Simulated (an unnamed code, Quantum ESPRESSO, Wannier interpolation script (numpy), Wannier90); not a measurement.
# Spin Hall response of CaPd, part 3 of 3

How well does CaPd turn a charge current into a spin current?

Quantum ESPRESSO and Wannier90; PBEsol, plane waves, spinors with spin–orbit coupling; Wannier interpolation.

So far. Step 8 (Sums over the zone): The model follows the run's bands within 1.5 eV of the Fermi energy to 30 meV r.m.s. and 156 meV at worst, inside the 50 and 400 meV that were set as limits. Step 8 (Sums over the zone): On the meshes from coarse to fine the spin Hall component z:xy at 100 K reads 155, 153 and 152 (hbar/e) S/cm. The last step changes it by about 1 %, so at the Fermi energy the sum has settled for this model.

In doubt: a PseudoDojo file used here is known to give poor structures and forces, which bears on pressures, cells, forces and phonons.

### Step 9. Spin Hall conductivity by postw90

Level of this step: PBEsol plane-wave DFT on spinors with spin-orbit coupling, PseudoDojo norm-conserving fully relativistic potentials; Wannier interpolation, rigid bands, intrinsic parts (Wannier90).

postw90 gives one component by its own formula, as a check of size and sign.

w.win

```
(the same file with)
berry = true
berry_task = shc
shc_method = qiao
berry_kmesh = 12 12 12
shc_alpha = 1
shc_beta = 2
shc_gamma = 3
kubo_adpt_smr = false
kubo_smr_fixed_en_width = 0.1
fermi_energy_min = 10.5529
fermi_energy_max = 12.5529
fermi_energy_step = 0.1
```

On the command line:

```console
$ OMP_NUM_THREADS=1 mpirun -n 2 postw90.x w > shc.out
```

What it wrote:

```text
[excerpt: banners, tables of k-points and intermediate centres left out]
                                    SYSTEM
                                    ------
                              Lattice Vectors (Ang)
                    a_1     3.505685   0.000000   0.000000
                    a_2     0.000000   3.505685   0.000000
                    a_3     0.000000   0.000000   3.505685
                   Unit Cell Volume:      43.08428  (Ang^3)
                        Reciprocal-Space Vectors (Ang^-1)
                    b_1     1.792284   0.000000   0.000000
                    b_2     0.000000   1.792284   0.000000
                    b_3     0.000000   0.000000   1.792284
 *----------------------------------------------------------------------------*
 |   Site       Fractional Coordinate          Cartesian Coordinate (Ang)     |
 +----------------------------------------------------------------------------+
 | ca   1   0.00000   0.00000   0.00000   |    0.00000   0.00000   0.00000    |
 | pd   1   0.50000   0.50000   0.50000   |    1.75284   1.75284   1.75284    |
 *----------------------------------------------------------------------------*
 *-------------------------------- POSTW90 -----------------------------------*
 |  Number of Wannier Functions               :                36             |
 |  Number of electrons per state             :                 1             |
 |  Scissor shift applied to conduction bands :             0.000             |
 |  Number of valence bands                   :       not defined             |
 |  Fermi energy     :      21 steps from   10.553 to   12.553 eV             |
 |  Output verbosity (1=low, 5=high)          :                 1             |
 |  Timing Level (1=low, 5=high)              :                 1             |
[... cut ...]
 +----------------------------------------------------------------------------+
 | Completeness relation is fully satisfied [Eq. (B1), PRB 56, 12847 (1997)]  |
 +----------------------------------------------------------------------------+
 |                  b_k Vectors (Ang^-1) and Weights (Ang^2)                  |
 |                  ----------------------------------------                  |
 |            No.         b_k(x)      b_k(y)      b_k(z)        w_b           |
 |            ---        --------------------------------     --------        |
 +----------------------------------------------------------------------------+
 |                           b_k Directions (Ang^-1)                          |
 |                           -----------------------                          |
 |            No.           x           y           z                         |
 |            ---        --------------------------------                     |
 +----------------------------------------------------------------------------+
 Reading restart information from file w.chk :
 written on   at 21:10:12 ... done
 Reading overlaps from w.mmn in get_AA_R
 Reading spin matrices from w.spn in get_SS_R : Created
 Reading spin matrices from w.spn in get_SHC_R : Created
 Reading overlaps from w.mmn in get_SHC_R
 Properties calculated in module  b e r r y
   * Spin Hall Conductivity
     Qiao's SHC (Phys.Rev.B 98.214402)
     Fermi energy scan
 Calculation started
   k-points       wall      diff
 Interpolation grid: 12 12 12
 Using fixed smearing
       fixed smearing width    0.100 eV
 Output data files related to Spin Hall conductivity:
   * w-shc-fermiscan.dat
 All done: postw90 exiting
```

Hardware: 2 MPI ranks of Arm Neoverse V2, shared host.

T = 0 K, mesh [12, 12, 12]. The spin Hall conductivity, z:xy by shift of the Fermi energy, zero at the Fermi energy typed for the model:

```
shift of the Fermi energy (eV)  spin Hall conductivity, z:xy ((hbar/e) S/cm)
                        -1.000                                           131
                        -0.900                                           115
                        -0.800                                           112
                        -0.700                                           112
                        -0.600                                           113
                        -0.500                                           225
                        -0.400                                           225
                        -0.300                                           225
                        -0.200                                          1885
                        -0.100                                           918
                         0.000                                           485
                         0.100                                           144
                         0.200                                           168
                         0.300                                           140
                         0.400                                           140
                         0.500                                           184
                         0.600                                           180
                         0.700                                          74.1
                         0.800                                            73
                         0.900                                         -50.3
                         1.000                                          39.5
```

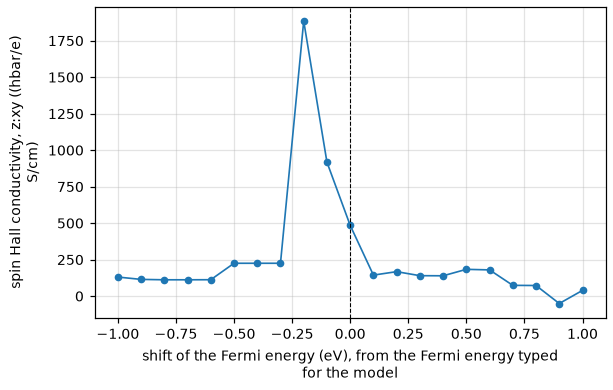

Spin Hall conductivity, z:xy, plotted against shift of the Fermi energy.

The scan is centred on the Fermi energy typed for the model. At zero temperature and on this coarse mesh it is a rough check: at zero shift it gives 485, and the dense sum at 100 K gave 152 for this component, at a Fermi energy moved by +149 meV. The two also damp close pairs of states differently (0.1 and 0.02 eV), which matters where spin–orbit splittings are that small.

### Step 10. Size in conductance quanta

The volume an atom is 21.54 Å³, and its cube root, d = 2.78 Å, serves as a length scale. One conductance quantum over that length gives (e²/h)/d = 3.874×10⁻⁵ S / 2.78×10⁻⁸ cm = 1394 S/cm. The computed 152 (ħ/e) × S/cm is 0.11 of that. For a sample with a resistivity of 50 μΩ cm (σ = 2×10⁴ S/cm, a value assumed for the example) the spin Hall angle, θ = (2e/ħ) σ_s/σ, would be 2 × 152/20000 = 1.5 %; authors who leave out the factor 2 quote half of that.

### Step 11. What came out

| Item | Value |
| --- | --- |
| spin Hall conductivity z:xy (spin:current,field) at 100 K | 152 (hbar/e) S/cm |
| Wannier functions | 36, miss along the path 30 meV r.m.s. near the Fermi energy |

What this shows: The spin Hall conductivity z:xy is 152 (hbar/e) S/cm. Only the intrinsic part is computed; wherever there are carriers, scattering adds side-jump and skew parts of either sign. The cell comes from a database of computed structures and need not be a phase that has been made.

[Logs and program files are shortened in this print: banners, set-up blocks, solver, clock and traceback lines can be left out without a mark of their own.]

[Logs are printed without paths, hosts, clocks, repeated set-up lines and the standing remarks that a program may print on its own settings, such as how far it seeks lower states.]

[Hosts, paths, dates, database ids (printed as entryN), source tags and the programs' standing remarks are cut or masked in the printed files.]

[Where a cell is said to come from a database of computed structures, the database is the Materials Project.]

[Lattice constants of own cells that a recipe calls measured were typed without a cited source.]

[This study's Quantum ESPRESSO runs used version 7.5.]
